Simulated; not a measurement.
# C_Al (+1) in a 54-atom cell of AlN (F-43m), part 2 of 2

Wanted: the geometry of C_Al at charge +1 in AlN (F-43m), and the states that it brings. We take a cell of 54 host atoms with 1 Al taken out and 1 C put in.

Plane-wave PAW DFT, r2SCAN; relaxation and single points of a defect supercell at fixed charge in a uniform background.

So far: Starting point; Relaxation, r2SCAN.

## Step 2: Relaxation, r2SCAN (continued)

Level of this step: plane-wave PAW DFT, r2SCAN; relaxation of all atoms of a defect supercell at fixed charge in a uniform background; PAW set soft_1.

Relaxation path:

```csv
step,energy less that of the first step (eV),largest force component (eV/Å)
1,0.0000,2.9010
2,-2.5896,2.1086
3,-4.2940,0.4772
4,-4.3491,0.0979
5,-4.3521,0.0560
6,-4.3525,0.0144
```

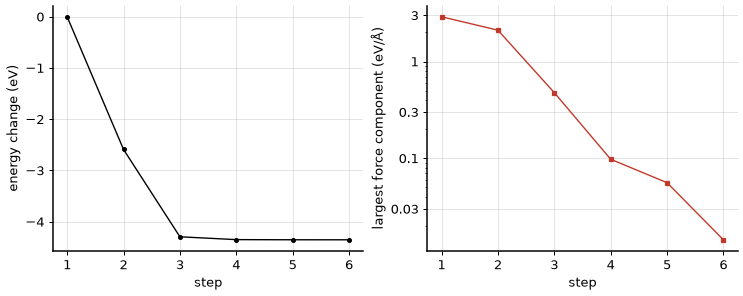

Energy and largest force along the relaxation.

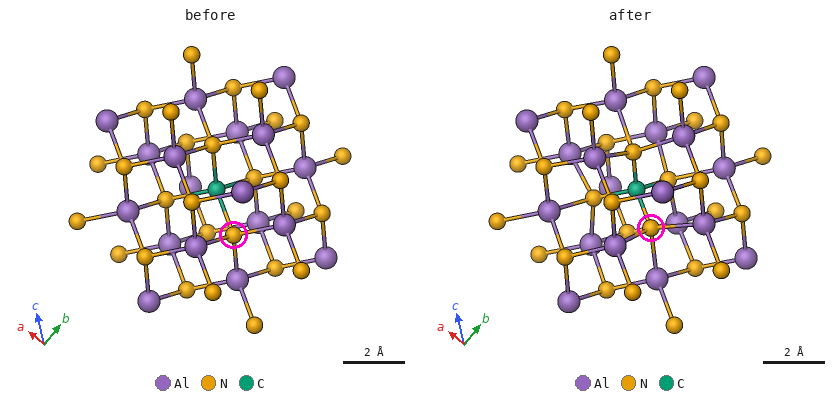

Before and after: the atoms that start within 5 Å of the centre. N34, which moves most, is ringed if it is among them.

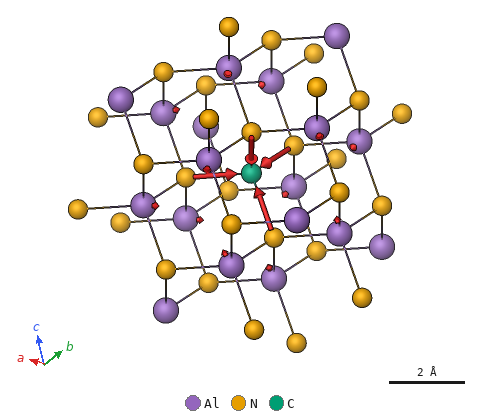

Displacements in the relaxation from the typed sites near the centre, exaggerated, the mean shift taken out; the longest in the cell stands for 0.30 Å.

The atoms that moved most (Å, from the sites as typed, ahead of the random displacement, the mean shift of all atoms taken out):

```csv
atom,dx,dy,dz,length
N34,0.173,0.173,-0.167,0.296
N30,0.173,-0.167,0.173,0.296
N36,-0.171,-0.171,-0.171,0.296
N18,-0.167,0.173,0.173,0.296
Al31,-0.025,-0.025,-0.037,0.051
Al23,-0.024,-0.037,-0.025,0.051
Al53,-0.037,-0.025,-0.024,0.051
Al29,0.021,-0.037,0.021,0.048
```

The largest force component ends at 0.0144 eV/Å, within the tolerance of 0.02 eV/Å. The energy fell by 4.35 eV, counted from the randomly displaced start.

Neighbours of C35 at the end:

```csv
atom,distance (Å)
N34,1.595
N30,1.595
N18,1.596
N36,1.597
Al31,3.055
Al53,3.056
Al23,3.056
Al47,3.056
Al21,3.056
Al13,3.057
Al51,3.057
Al25,3.057
Al5,3.057
Al29,3.059
Al33,3.059
Al17,3.059
```

## Step 3: Single point on the relaxed structure

The relaxed structure is kept and the sampling changed to a 2×2×2 shifted mesh. This run also reports how far each state near the gap is spread.

The sampling is now a 2×2×2 shifted mesh.

Contents of qp1.point/input.yaml:

```yaml
crystal:
  checkpoint: "../qp1.relax.run"
  host: checkpoint
total_charge: 1
basis:
  ecutwfc: 500
  xc_grid: 2
hamiltonian:
  xc: r2scan
  pseudopotentials: { kind: paw, paw: { folder: soft_1 } }
kpoints:
  mp_grid: { grid: [2, 2, 2], shift: [0.5, 0.5, 0.5] }
scf:
  occupations: { method: fermi_dirac, width: 0.01 }
  max_iter: 60
output:
  forces: true
  eigenvalues: true
  charged_corrections:
    epsilon: 4.64
    static_epsilon: 8.51
    defect_position: [0.333333, 0.666667, 0.666667]
  eigenstates: { localisation: true }
  populations: true
  band_densities: [{ bands: [v1, v1] }, { bands: [c1, c1] }]
  write_density: true
  write_potential: true
  volumetric_format: npy
checkpoint:
  read: "../qp1.relax.run"
  write: "../qp1.point.run"
  compress: false
  write_wavefunctions: false
  write_every: 100000
```

Started as:

```
dft run input.yaml --threads 4 --pin off --max-ram 7536MiB --backend cpu --events-out ev --progress --plain --runs-dir out
```

Numbers of over 12 decimals in the logs are rounded to 6 here.

Output:

```text
[...]
crystal.checkpoint: the structure is that of <dir>, a `relax` run, at its step 6: its result, under r2scan at a charge of 1 e; 54 atoms read, 0 with a starting moment; crystal.structure_sha256 for this input is
[...]
Crystal: 54 atoms, lattice volume = 563.102 Å³
Basis set: ecut = 500 eV, 14331 PW (Γ), exchange–correlation on 144×144×144 points (8 copies of the dense FFT grid, shifted against one another)
Bands: 162, of which v1, the nominal top of the filled ones, is band 108 counted from 1 (107 counted from 0)
Symmetry: 1 space group operations
[...]
k-points: 4 of 8 (time reversal used)
[...]
SCF iter   7: F=-24780.797711 eV  HF=-24780.797711 eV  |F-HF|=3.04e-8  |Δ(HF+E_count)|=   4.78e-8  Δρ=4.00e-6  dr2=6.34e-8  dr2_τ=6.59e-9  ethr=4.63e-11  ⟨swp⟩=9.5  Hψ=4249  notcnv=0
SCF 1 converged in 7 iterations: F = -24780.797711 eV  dr2 = 6.34e-8
[...]
SCF converged after 7 iterations
Free energy (F): -24780.797711 eV
[...]
Internal energy: -24780.797711 eV  (E = F + TS)
E sigma→0 (E₀):  -24780.797711 eV
Fermi energy:    8.714549 eV
[...]
--- Forces (eV/Å), atoms counted from 1 ---
  atom   1  Al     0.03599002     0.03539829     0.03543567
  atom   2  N     -0.03558043    -0.03862747    -0.03830591
  [... 14 atoms left out ...]
  atom  17  Al     0.05696420     0.04345684     0.04398971
  atom  18  N     -0.06138471    -0.07773413    -0.07832830
  [... 10 atoms left out ...]
  atom  29  Al     0.04467947     0.05630841     0.04270680
  atom  30  N     -0.07551440    -0.05688396    -0.08234296
  [... 2 atoms left out ...]
  atom  33  Al     0.04731886     0.04670565     0.05536124
  atom  34  N     -0.08467413    -0.08064960    -0.05614026
  atom  35  C      0.04716417     0.04003394     0.04310697
  atom  36  N      0.05456565     0.05547925     0.05440341
  [... 10 atoms left out ...]
  atom  47  Al     0.04222744     0.03873569     0.02905100
  [... 3 atoms left out ...]
  atom  51  Al     0.04621526     0.02833955     0.03428626
  [... 3 atoms left out ...]
  max |Σ_I F_I| component: 1.65e-2 eV/Å
--- Charged-cell corrections in eV (Makov–Payne, q = +1.000 e, ε = 4.640 of the electrons, 8.510 with the ions) ---
[...]
E_corr1          = +0.542727  (monopole, q²α_M/2εL)
  F Makov-Payne    = n/a  (the rows are of the electrons' constant alone; dft place-levels tells what screens the charge)
[...]
--- Band table (eV) ---
[...]
[... further k-points left out ...]
--- Löwdin populations: 54 sites ---
  site symbol       q [e]
     0     Al      1.8768
     1      N      6.0429
  [... 14 atoms left out ...]
    16     Al      1.8900
    17      N      5.7321
  [... 10 atoms left out ...]
    28     Al      1.8900
    29      N      5.7318
  [... 2 atoms left out ...]
    32     Al      1.8901
    33      N      5.7317
    34      C      3.5645
    35      N      5.7325
  [... 10 atoms left out ...]
    46     Al      1.8898
  [... 3 atoms left out ...]
    50     Al      1.8899
  [... 3 atoms left out ...]
  spilling = 0.007665 (of n_electrons = 216.000000)
--- Band densities, each state counted as filled ---
  window                                       electrons  max residual (eV)  cut levels
  bands: [v1, v1]                               2.000000             1.7e-9           1
  bands: [c1, c1]                               2.000000             4.1e-5           0
```

Wall time 42 s (4 threads of Arm Neoverse V1, shared host); peak memory 2.5 GiB; 2.8 min of CPU time.

Reading the cycles: dr2 is the Hartree energy of the density residual (eV), the measure of convergence; HF is the Harris–Foulkes estimate of the energy, which meets the free energy F at convergence.

Under r2SCAN at a 2×2×2 shifted mesh the largest force component on this structure is 0.08 eV/Å.

States next to the filling edge at the first k-point, on the run's own zero (eigenstates.tsv). The participation number counts the atoms that a state is spread over, of 54; bands count from 0.

```csv
spin,band,energy (eV),occupation,participation,largest share on,share
both,102,6.300,2.00,26.0,N2,0.09
both,103,6.342,2.00,25.7,N34,0.08
both,104,6.388,2.00,32.4,N36,0.07
both,105,6.389,2.00,32.4,N36,0.07
both,106,6.597,2.00,33.7,N40,0.04
both,107,6.597,2.00,33.7,N2,0.04
both,108,10.953,0.00,28.5,C35,0.09
both,109,11.599,0.00,47.5,Al17,0.04
both,110,11.600,0.00,47.5,Al47,0.04
both,111,11.608,0.00,44.9,Al53,0.04
both,112,12.173,0.00,50.0,N36,0.02
```

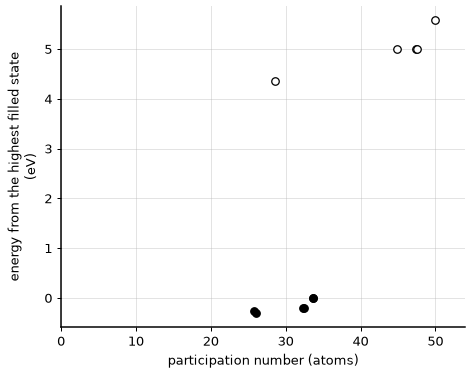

States next to the filling edge at the first k-point: energy against spread. Filled marks are occupied, open marks empty.

Under r2SCAN at the first k-point of a 2×2×2 shifted mesh, the highest filled state is spread over 34 of 54 atoms, and the lowest empty one, 4.36 eV above it, is spread over 29 of 54 atoms.

Löwdin populations of the atoms near the centre, and their excess over far atoms of the same element, which can also hold differences between inequivalent host sites (the log counts sites from 0):

```csv
atom,distance from the centre (Å),electrons,excess
C35,0.00,3.565,-
N30,1.59,5.732,-0.298
N34,1.59,5.732,-0.298
N18,1.60,5.732,-0.298
N36,1.60,5.732,-0.298
Al29,3.05,1.890,0.008
Al47,3.05,1.890,0.008
Al33,3.06,1.890,0.008
```

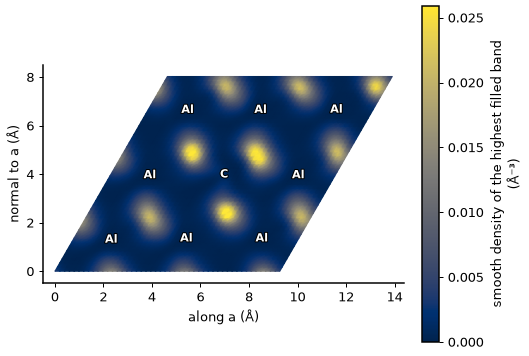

Smooth density of the highest filled band in the ac plane at fractional y = 0.667, through the centre, with atoms of Al and C within 0.45 Å of it.

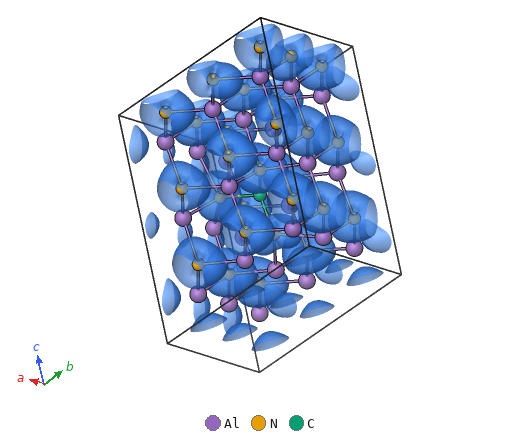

Surface of smooth density of the highest filled band = 0.0067 Å⁻³, which holds about 70 % of the integral of its size.

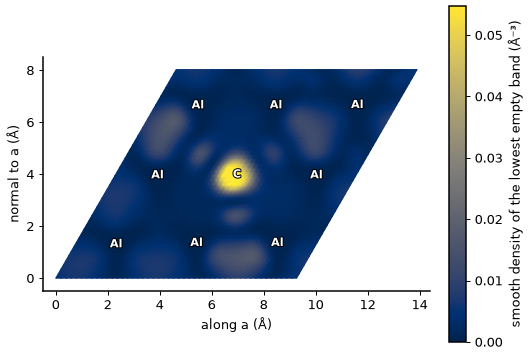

Smooth density of the lowest empty band in the ac plane at fractional y = 0.667, through the centre, with atoms of Al and C within 0.45 Å of it.

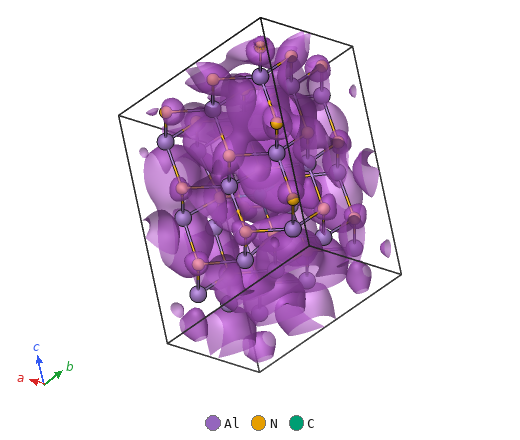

Surface of smooth density of the lowest empty band = 0.0037 Å⁻³, which holds about 70 % of the integral of its size.

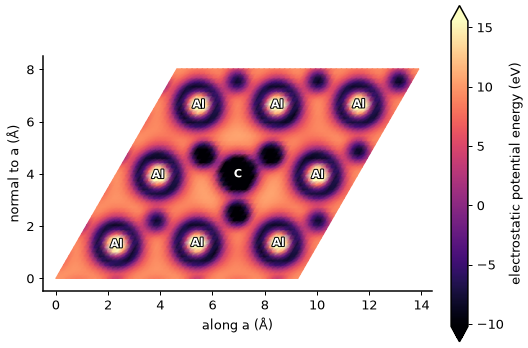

Electrostatic potential energy in the ac plane at fractional y = 0.667, through the centre, with atoms of Al and C within 0.45 Å of it. With pseudopotentials it is smooth inside the atoms' cores, unlike the true potential.

From the caveats of place-levels on the r2SCAN run of this state at a 2×2×2 shifted mesh, each cut to its opening words:

- charge +1: it parts from the run at its places by a charge that spreads by about 2.2 Å along one vector (1.3 Å or more is wide), by its potential at epsilon 4.64, taken [...]
- charge +1: its alignment with the host at atomic sites is doubtful: the mean over the far sites moves by -0.2604 eV from their farther parts to their nearer, more than [...]

## Step 4: Outcome

```
charge                                                                 : +1
total moment                                                           : none, the run has no spin polarisation
energy gained in the first finished relaxation of this state as set up : 4.35 eV, from the randomly displaced start
largest displacement from the ideal sites                              : 0.30 Å
neighbours of C35                                                      : N 1.60, N 1.60, N 1.60, N 1.60, Al 3.06, Al 3.06, Al 3.06, Al 3.06, Al 3.06, Al 3.06, Al 3.06, Al 3.06, Al 3.06, Al 3.06 Å
move of C35 off its site                                               : 0.00 Å
highest filled state at the first k-point                              : spread over 34 of 54 atoms
lowest empty state at the first k-point                                : 4.36 eV above it, spread over 29 of 54 atoms
```

**Reading.** At charge +1 the cell relaxes by 4.35 eV from its start (a figure that depends in part on that start) in its first finished relaxation; after the last one (r2SCAN) atoms stand up to 0.30 Å from the ideal sites; at the first k-point the highest filled state is spread over 34 of 54 atoms and the lowest empty one lies 4.36 eV above it. place-levels (r2SCAN) holds charge +1 at 0 μB, and puts (+1/0) at 3.10 eV above the valence top, with a gap of 3.92 eV. The energy fell by 4.352 eV from the randomly displaced start; against the sites as typed, N34 ends farthest off, by 0.30 Å, once the mean shift is taken out. Against a neutral run at the same places, place-levels reads the difference in charge as wide (2.22 Å where it is widest against the cell, wide from 1.31 Å); the carrier so read can be that of either run. Limits: r2SCAN makes the gap too small and tends to spread out bound carriers.

[Logs are printed without paths, hosts, clocks, repeated set-up lines and the standing remarks that a program may print on its own settings, such as how far it seeks lower states.]

[Hosts, paths, dates, database ids (printed as entryN), source tags and the programs' standing remarks are cut or masked in the printed files.]

[A defect's name tells the site on which it was built; relaxed atoms can leave that site.]

[For some hosts the program warned that the k-mesh of the response run may be too coarse for force constants and the static dielectric constant; such warnings are not shown here.]
